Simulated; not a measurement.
# RuS2 (Laurite): convergence and level of theory in optics

Aim: to see which settings the spectrum of RuS2 (Laurite) depends on, and what each costs.

Program: an electronic-structure code. Level of theory: DFT, PBE, plane-wave PAW, default files, scalar-relativistic, independent-particle optical response without local fields. Results are calculated unless marked as measured.

### Step 1. The starting structure

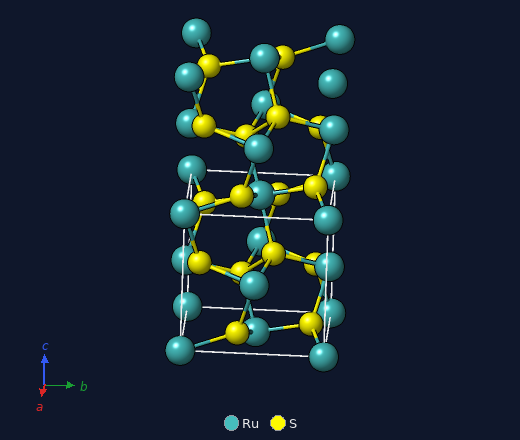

Start, viewed slightly off an axis; ruthenium teal, sulfur yellow. 1×1×2 cells are drawn. Bonds to atoms that aren't drawn are left out. Some periodic images of atoms are drawn too.

### Step 2. Spectrum

With the density converged, the vertical transitions are summed over the zone.

File input.yaml:

```yaml
crystal:
  lattice:
    - [5.6106, 0.0, 0.0]
    - [0.0, 5.6106, 0.0]
    - [0.0, 0.0, 5.6106]
  atoms:
    - { symbol: Ru, position: [0.0, 0.5, 0.5] }
    - { symbol: Ru, position: [0.5, 0.5, 0.0] }
    - { symbol: Ru, position: [0.5, 0.0, 0.5] }
    - { symbol: Ru, position: [0.0, 0.0, 0.0] }
    - { symbol: S, position: [0.38831, 0.11169, 0.88831] }
    - { symbol: S, position: [0.11169, 0.88831, 0.38831] }
    - { symbol: S, position: [0.88831, 0.38831, 0.11169] }
    - { symbol: S, position: [0.61169, 0.61169, 0.61169] }
    - { symbol: S, position: [0.61169, 0.88831, 0.11169] }
    - { symbol: S, position: [0.88831, 0.11169, 0.61169] }
    - { symbol: S, position: [0.11169, 0.61169, 0.88831] }
    - { symbol: S, position: [0.38831, 0.38831, 0.38831] }
kpoints:
  mp_grid: { grid: [4, 4, 4] }
scf:
  occupations: { method: fixed }
hamiltonian:
  xc: pbe
  pseudopotentials: { kind: paw }
output:
  optics:
    e_range: [0, 14]
    de: 0.05
    sigma: 0.15
    nscf_kmesh: { grid: [4, 4, 4] }
    bands: { spectra_wanted_up_to: 14 }
```

Command:

```sh
$ dft run input.yaml --threads 4 --pin off --max-ram 8192MiB --backend cpu --events-out ev --progress --plain --runs-dir out
```

Numbers of over 12 decimals in the logs are rounded to 6 here.

The program printed:

```text
[...]
Crystal: 12 atoms, lattice volume = 176.615 Å³
Basis set: ecut = 420 eV, 3407 PW (Γ)
Bands: 68, of which v1, the nominal top of the filled ones, is band 56 counted from 1 (55 counted from 0)
[...]
Space group: Pa-3 (ITA 205), of the structure as read, at distance tolerance 5.6e-5 Å
k-points: 11 of 64
[...]
preconditioner: auto → Resta (q_TF=auto, 2.529 Å⁻¹)  ε∞=10.1  [insulator: Δε(μ)=0.777 eV  Ē_g=8.293 eV  n_scr=56 (ndim 8)  ℏωp=25.0 eV  f_vac=0.000  ε∞_Penn≈10.1]
[...]
SCF 1 converged in 9 iterations: F = -30737.950289 eV  dr2 = 2.18e-12
[...]
SCF converged after 9 iterations
Free energy (F): -30737.950289 eV
[...]
Fermi energy:    13.395982 eV
[...]
(head of the table of spectra)
# eps_inf(xx yy zz) = 16.793941 16.793941 16.793941
# eps_inf_bands = all
# eps_inf_summed_bands(xx yy zz) = 16.670455 16.670455 16.670455
# eps_inf_completed(xx yy zz) = 16.793941 16.793941 16.793941
# k_sum = mesh_cells
# eps2_relative_error = 0.0007
# eps_inf_relative_error = 0.0039
# f_sum_n_eff(xx yy zz) = 75.099040 75.099040 75.099040 of n_electrons = 112.000000
# f_sum_n_eff_momentum_only(xx yy zz) = 78.053161 78.053161 78.053161
# n_bands = 125
# n_bands_set_by = photon_energy
# valid_up_to_ev = 21.278443
# evaluated_top_ev = 95.850000
# all_electron_strengths = true
# band_completion = completed
# lanczos_steps = 7
# wanted_up_to_ev = 14.000000
# change_inside_cells = 0.0005 (estimated)
```

Elapsed: 67 s, on 4 threads of Arm Neoverse V1, shared host; peak memory 1.7 GiB; 4.3 min of CPU time.

Read-outs, printed or worked out from the files:

```
electronic dielectric constant ε∞, mean over x, y and z (by symmetry where fewer were run)                                                          : 16.79
absorption onset, first axis (α over 10⁴ cm⁻¹, or the direct gap if that lies higher)                                                               : 1.743 eV
main peak of Im epsilon, first axis                                                                                                                 : 3.079 eV
photocurrent from vertical transitions in a film 500 nm thick on a perfect mirror (two passes), AM1.5G, no front reflection, all carriers collected : 25.95 mA/cm²
least direct gap on the mesh                                                                                                                        : 0.9645 eV
bands summed                                                                                                                                        : 125
spectra valid up to                                                                                                                                 : 21.28 eV
program's estimate of the k-sum error in Im epsilon                                                                                                 : 0.07 %
electrons in the f-sum                                                                                                                              : 75.10
```

The Im ε, any direction by photon energy; read off at these points:

| photon energy (eV) | Im ε, any direction |
| --- | --- |
| 1 | 6.1e-4 |
| 2 | 3.73 |
| 3 | 29.4 |
| 4 | 19.8 |
| 5 | 10.4 |
| 6 | 7.41 |
| 7 | 7.36 |
| 8 | 8.84 |
| 9 | 5.35 |
| 10 | 6.74 |
| 11 | 4.33 |
| 12 | 3.61 |
| 13 | 3.06 |
| 14 | 2.64 |

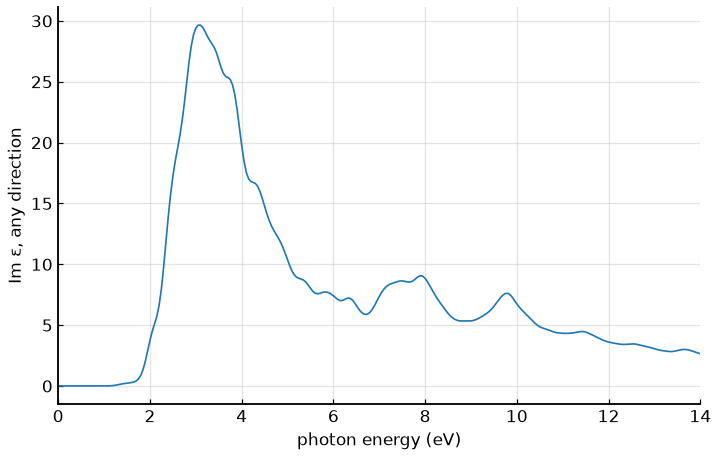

Im ε, any direction against photon energy.

The Im ε, any direction has its highest peak at 3.1 eV. 

### Step 3. Functional LDA

The cell stays as it is, so only the potential changes with the functional.

This step: DFT, LDA, plane-wave PAW, default files, scalar-relativistic, independent-particle optical response without local fields.

Edit input.yaml of step 2 so:

```diff
@@ -23,3 +23,3 @@
 hamiltonian:
-  xc: pbe
+  xc: lda
   pseudopotentials: { kind: paw }
```

The program printed:

```text
[...]
Crystal: 12 atoms, lattice volume = 176.615 Å³
Basis set: ecut = 420 eV, 3407 PW (Γ)
Bands: 68, of which v1, the nominal top of the filled ones, is band 56 counted from 1 (55 counted from 0)
[...]
k-points: 11 of 64
[...]
SCF 1 converged in 10 iterations: F = -29998.261537 eV  dr2 = 3.00e-13
[...]
SCF converged after 10 iterations
Free energy (F): -29998.261537 eV
[...]
Fermi energy:    13.143742 eV
[...]
(head of the table of spectra)
# eps_inf(xx yy zz) = 17.332307 17.332307 17.332307
# eps_inf_bands = all
# eps_inf_summed_bands(xx yy zz) = 17.208205 17.208205 17.208205
# eps_inf_completed(xx yy zz) = 17.332307 17.332307 17.332307
# k_sum = mesh_cells
# eps2_relative_error = 0.0008
# eps_inf_relative_error = 0.0039
# f_sum_n_eff(xx yy zz) = 75.048832 75.048832 75.048832 of n_electrons = 112.000000
# f_sum_n_eff_momentum_only(xx yy zz) = 78.411952 78.411952 78.411952
# n_bands = 125
# n_bands_set_by = photon_energy
# valid_up_to_ev = 21.131747
# evaluated_top_ev = 95.600000
# all_electron_strengths = true
# band_completion = completed
# lanczos_steps = 7
# wanted_up_to_ev = 14.000000
# change_inside_cells = 0.0005 (estimated)
```

Elapsed: 68 s, on 4 threads; peak memory 1.7 GiB.

This step gave:

```
electronic dielectric constant ε∞, mean over x, y and z (by symmetry where fewer were run)                                                          : 17.33
absorption onset, first axis (α over 10⁴ cm⁻¹, or the direct gap if that lies higher)                                                               : 1.702 eV
main peak of Im epsilon, first axis                                                                                                                 : 3.027 eV
photocurrent from vertical transitions in a film 500 nm thick on a perfect mirror (two passes), AM1.5G, no front reflection, all carriers collected : 27.05 mA/cm²
least direct gap on the mesh                                                                                                                        : 0.9208 eV
spectra valid up to                                                                                                                                 : 21.13 eV
program's estimate of the k-sum error in Im epsilon                                                                                                 : 0.08 %
electrons in the f-sum                                                                                                                              : 75.05
```

The runs together. Table of Im ε by photon energy; read off at these points:

| photon energy (eV) | base run | functional LDA |
| --- | --- | --- |
| 1.00 | 6.1e-4 | 0.00145 |
| 1.50 | 0.229 | 0.244 |
| 2.00 | 3.73 | 4.79 |
| 2.50 | 17.2 | 19.0 |
| 3.00 | 29.4 | 30.1 |
| 3.10 | 29.7 | 29.9 |
| 3.50 | 26.8 | 27.0 |
| 4.00 | 19.8 | 19.5 |
| 4.50 | 14.8 | 14.7 |
| 5.00 | 10.4 | 10.1 |
| 5.50 | 8.03 | 7.81 |
| 6.00 | 7.41 | 7.28 |
| 6.50 | 6.61 | 6.41 |
| 7.00 | 7.36 | 7.95 |
| 7.50 | 8.63 | 8.83 |
| 7.90 | 9.06 | 9.00 |
| 8.00 | 8.84 | 8.45 |
| 8.50 | 5.96 | 5.83 |
| 9.00 | 5.35 | 5.41 |
| 9.50 | 6.55 | 6.93 |
| 10.00 | 6.74 | 6.40 |
| 10.50 | 4.86 | 4.75 |
| 11.00 | 4.33 | 4.26 |
| 11.50 | 4.43 | 4.29 |
| 12.00 | 3.61 | 3.52 |
| 12.50 | 3.45 | 3.45 |
| 13.00 | 3.06 | 2.97 |
| 13.50 | 2.91 | 2.94 |
| 14.00 | 2.64 | 2.56 |

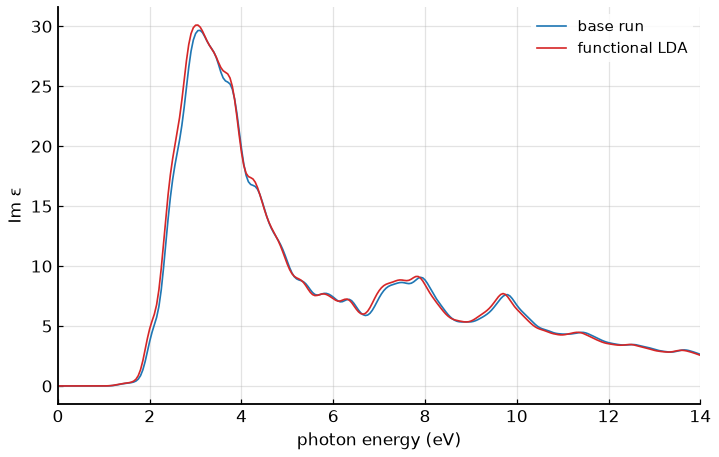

Im ε against photon energy.

ε∞ goes from 16.8 to 17.3, the least direct gap goes from 0.965 to 0.921 eV, the onset goes from 1.74 to 1.70 eV and the main peak goes from 3.08 to 3.03 eV, at about the same cost.

### Step 4. Functional r2SCAN

r2SCAN is a meta-GGA; through the kinetic-energy density it tends to open gaps somewhat over a GGA.

This step: DFT, r2SCAN, plane-wave PAW, default files, scalar-relativistic, independent-particle optical response without local fields.

Edit input.yaml of step 3 so:

```diff
@@ -23,3 +23,3 @@
 hamiltonian:
-  xc: lda
+  xc: r2scan
   pseudopotentials: { kind: paw }
```

The program printed:

```text
[...]
Crystal: 12 atoms, lattice volume = 176.615 Å³
Basis set: ecut = 500 eV, 4457 PW (Γ), exchange–correlation on 180×180×180 points (64 copies of the dense FFT grid, shifted against one another)
Bands: 68, of which v1, the nominal top of the filled ones, is band 56 counted from 1 (55 counted from 0)
[...]
k-points: 11 of 64
[...]
SCF 1 converged in 10 iterations: F = -30817.775912 eV  dr2 = 3.54e-13
[...]
SCF converged after 10 iterations
Free energy (F): -30817.775912 eV
[...]
Fermi energy:    13.212902 eV
[...]
(head of the table of spectra)
# eps_inf(xx yy zz) = 14.556816 14.556816 14.556816
# eps_inf_bands = all
# eps_inf_summed_bands(xx yy zz) = 14.438511 14.438511 14.438511
# eps_inf_completed(xx yy zz) = 14.556816 14.556816 14.556816
# k_sum = mesh_cells
# eps2_relative_error = 0.0007
# eps_inf_relative_error = 0.0040
# f_sum_n_eff(xx yy zz) = 78.509817 78.509817 78.509817 of n_electrons = 112.000000
# f_sum_n_eff_momentum_only(xx yy zz) = 74.298979 74.298979 74.298979
# n_bands = 125
# n_bands_set_by = photon_energy
# valid_up_to_ev = 22.554726
# evaluated_top_ev = 99.150000
# all_electron_strengths = true
# band_completion = completed
# lanczos_steps = 7
# wanted_up_to_ev = 14.000000
# change_inside_cells = 0.0005 (estimated)
```

The job ended after 1.7 min (4 threads; peak memory 2 GiB).

Numbers from this step:

- electronic dielectric constant ε∞, mean over x, y and z (by symmetry where fewer were run): 14.56
- absorption onset, first axis (α over 10⁴ cm⁻¹, or the direct gap if that lies higher): 1.995 eV
- main peak of Im epsilon, first axis: 3.409 eV
- photocurrent from vertical transitions in a film 500 nm thick on a perfect mirror (two passes), AM1.5G, no front reflection, all carriers collected: 19.65 mA/cm²
- least direct gap on the mesh: 1.194 eV
- spectra valid up to: 22.55 eV
- program's estimate of the k-sum error in Im epsilon: 0.07 %
- electrons in the f-sum: 78.51

The runs together. The Im ε by photon energy; read off at these points:

| photon energy (eV) | base run | functional r2SCAN |
| --- | --- | --- |
| 1.00 | 6.1e-4 | 0 |
| 1.50 | 0.229 | 0.0876 |
| 2.00 | 3.73 | 0.458 |
| 2.50 | 17.2 | 6.13 |
| 3.00 | 29.4 | 18.0 |
| 3.10 | 29.7 | 20.9 |
| 3.40 | 27.8 | 27.1 |
| 3.50 | 26.8 | 26.8 |
| 4.00 | 19.8 | 22.4 |
| 4.50 | 14.8 | 15.2 |
| 5.00 | 10.4 | 11.9 |
| 5.50 | 8.03 | 8.66 |
| 6.00 | 7.41 | 7.54 |
| 6.50 | 6.61 | 6.81 |
| 7.00 | 7.36 | 5.99 |
| 7.50 | 8.63 | 6.82 |
| 7.90 | 9.06 | 7.95 |
| 8.00 | 8.84 | 7.89 |
| 8.50 | 5.96 | 8.63 |
| 9.00 | 5.35 | 5.77 |
| 9.50 | 6.55 | 5.12 |
| 10.00 | 6.74 | 5.84 |
| 10.50 | 4.86 | 7.00 |
| 11.00 | 4.33 | 5.03 |
| 11.50 | 4.43 | 4.23 |
| 12.00 | 3.61 | 4.28 |
| 12.50 | 3.45 | 3.78 |
| 13.00 | 3.06 | 3.31 |
| 13.50 | 2.91 | 3.19 |
| 14.00 | 2.64 | 2.76 |

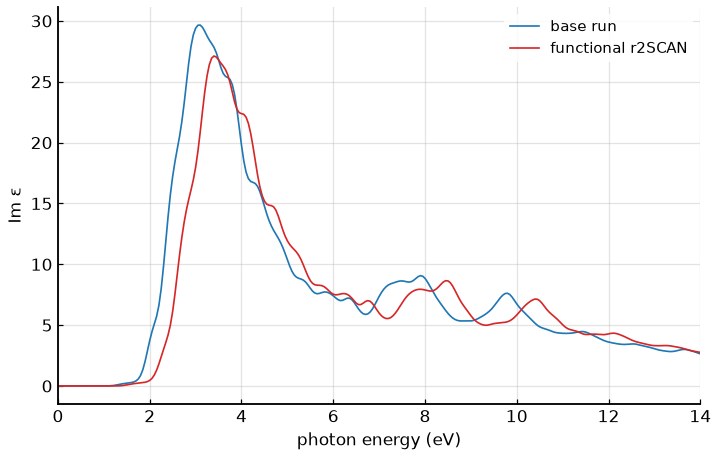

Im ε, plotted against photon energy.

ε∞ goes from 16.8 to 14.6, the least direct gap goes from 0.965 to 1.19 eV, the onset goes from 1.74 to 1.99 eV and the main peak goes from 3.08 to 3.41 eV, at 1.5 times the base run's time.

### Step 5. Static response with local fields, r2SCAN

Perturbation theory gives the static response with local fields and the functional's kernel, and it needs no empty bands.

This step: DFT, r2SCAN, plane-wave PAW, default files, scalar-relativistic, static field response by perturbation theory with local fields.

Edit input.yaml of step 4 so:

```diff
@@ -25,8 +25,2 @@
   pseudopotentials: { kind: paw }
-output:
-  optics:
-    e_range: [0, 14]
-    de: 0.05
-    sigma: 0.15
-    nscf_kmesh: { grid: [4, 4, 4] }
-    bands: { spectra_wanted_up_to: 14 }
+dielectric: {}
```

The program printed:

```text
[...]
Crystal: 12 atoms, lattice volume = 176.615 Å³
Basis set: ecut = 500 eV, 4457 PW (Γ), exchange–correlation on 192×192×192 points (64 copies of the dense FFT grid, shifted against one another)
Bands: 68, of which v1, the nominal top of the filled ones, is band 56 counted from 1 (55 counted from 0)
[...]
k-points: 27 of 64 (irreducible under 4 space group operations, time reversal used)
[...]
SCF 1 converged in 9 iterations: F = -30817.775912 eV  dr2 = 3.15e-11
[...]
DFPT response loops at Γ: preconditioner auto → Resta (q_TF=auto, 2.529 Å⁻¹)  ε∞=8.0 (no band partly filled); β = 1.00, the filter's whole step (`scf.mixing.beta` (0.50) is not read by the response loops at its default; to damp them type it under 1.00, their step now; it binds the ground state too); Broyden in place of MSR1
[...]
Bands: 57, of which v1, the nominal top of the filled ones, is band 56 counted from 1 (55 counted from 0)
k-points: 4 of 64
[...]
SCF 1 converged in 6 iterations: F = -30816.435488 eV  dr2 = 1.09e-8
[...]
SCF converged after 9 iterations
Free energy (F): -30817.775912 eV
[...]
Fermi energy:    13.212903 eV
[...]
ε∞ (high-frequency dielectric tensor):
[...]
solved inside a basis spanned on kpoints, on 4×4×4 k-points, its susceptibility summed on 8×8×8: ε∞ is read to err by 5.8e-2, Z* by 2.8e-2 e (field_mesh: kpoints solves on kpoints); Z* is corrected for what the basis lacks
```

The job ended after 2.5 min (4 threads; peak memory 3.1 GiB).

This step gave:

| Property | Result |
| --- | --- |
| electronic dielectric constant ε∞, mean over x, y and z (by symmetry where fewer were run) | 14.36 |

ε∞ with local fields:

```
14.36  0.00  0.00
 0.00 14.36  0.00
 0.00  0.00 14.36
```

Diagonal elements. Born, by row:

| atom | Z*xx (e) | Z*yy (e) | Z*zz (e) |
| --- | --- | --- | --- |
| Ru1 | -3.751 | -3.751 | -3.751 |
| Ru2 | -3.751 | -3.751 | -3.751 |
| Ru3 | -3.751 | -3.751 | -3.751 |
| Ru4 | -3.751 | -3.751 | -3.751 |
| S5 | 1.875 | 1.875 | 1.875 |
| S6 | 1.875 | 1.875 | 1.875 |
| S7 | 1.875 | 1.875 | 1.875 |
| S8 | 1.875 | 1.875 | 1.875 |
| S9 | 1.875 | 1.875 | 1.875 |
| S10 | 1.875 | 1.875 | 1.875 |
| S11 | 1.875 | 1.875 | 1.875 |
| S12 | 1.875 | 1.875 | 1.875 |

The ε∞ with local fields is isotropic, 14.36.

### Step 6. Cost and result

Missteps, static runs and runs along another axis are left out of this table.

Times are for 4 threads of Arm Neoverse V1, shared host. The series side by side:

| no. | run | electronic dielectric constant ε∞, mean over x, y and z (by symmetry where fewer were run) | least direct gap on the mesh (eV) | absorption onset, first axis (α over 10⁴ cm⁻¹, or the direct gap if that lies higher) (eV) | main peak of Im epsilon, first axis (eV) | time | memory (GiB) |
| --- | --- | --- | --- | --- | --- | --- | --- |
| 1 | spectrum | 16.79 | 0.9645 | 1.743 | 3.079 | 67 s | 1.7 |
| 2 | functional LDA | 17.33 | 0.9208 | 1.702 | 3.027 | 68 s | 1.7 |
| 3 | functional r2SCAN | 14.56 | 1.194 | 1.995 | 3.409 | 1.7 min | 2.0 |

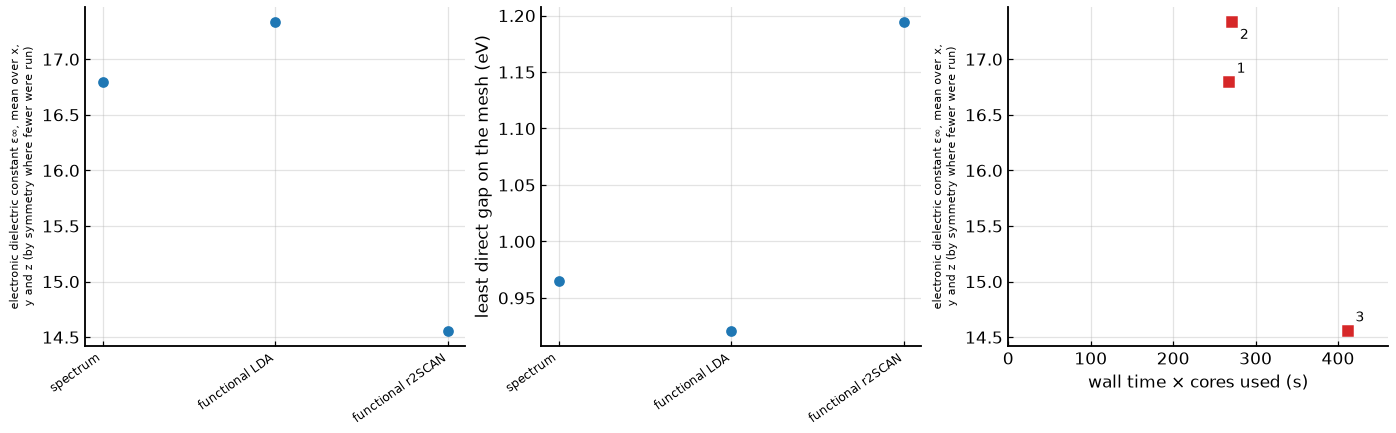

The series as plots; the last panel sets the first result against cost, with the runs numbered as in the table.

### Step 7. Summary of results

```json
{
 "electronic dielectric constant ε∞, mean over x, y and z (by symmetry where fewer were run) (independent particles)": "16.8",
 "absorption onset, first axis (α over 10⁴ cm⁻¹, or the direct gap if that lies higher)": "1.74 eV",
 "main peak of Im epsilon, first axis": "3.08 eV",
 "photocurrent from vertical transitions in a film 500 nm thick on a perfect mirror (two passes), AM1.5G, no front reflection, all carriers collected": "25.9 mA/cm²",
 "electronic dielectric constant ε∞, mean over x, y and z (by symmetry where fewer were run) (static response with local fields, r2SCAN)": "14.4"
}
```

What this shows: ε∞ moves most in “functional r2SCAN” (-13 %) and “functional LDA” (+3 %). The absorption coefficient passes 10⁴ cm⁻¹ only at 1.74 eV, 0.78 eV above the least direct gap: the lowest transitions are weak or forbidden for this polarisation, or few states take part. Across the runs of step 6 the electronic dielectric constant ε∞, mean over x, y and z (by symmetry where fewer were run) runs from 14.6 (functional r2SCAN) to 17.3 (functional LDA), while the wall time spans a factor of 1.5. In the base spectrum excitons and phonon-assisted transitions are missing, and so are local fields; PBE gaps are as a rule too small, which pulls the onset down and ε∞ up. In the base run ε includes the program's bounded estimate of what the bands above those summed add.

[Logs are printed without paths, hosts, clocks, repeated set-up lines and the standing remarks that a program may print on its own settings, such as how far it seeks lower states.]

[Hosts, paths, dates, database ids (printed as entryN), source tags and the programs' standing remarks are cut or masked in the printed files.]
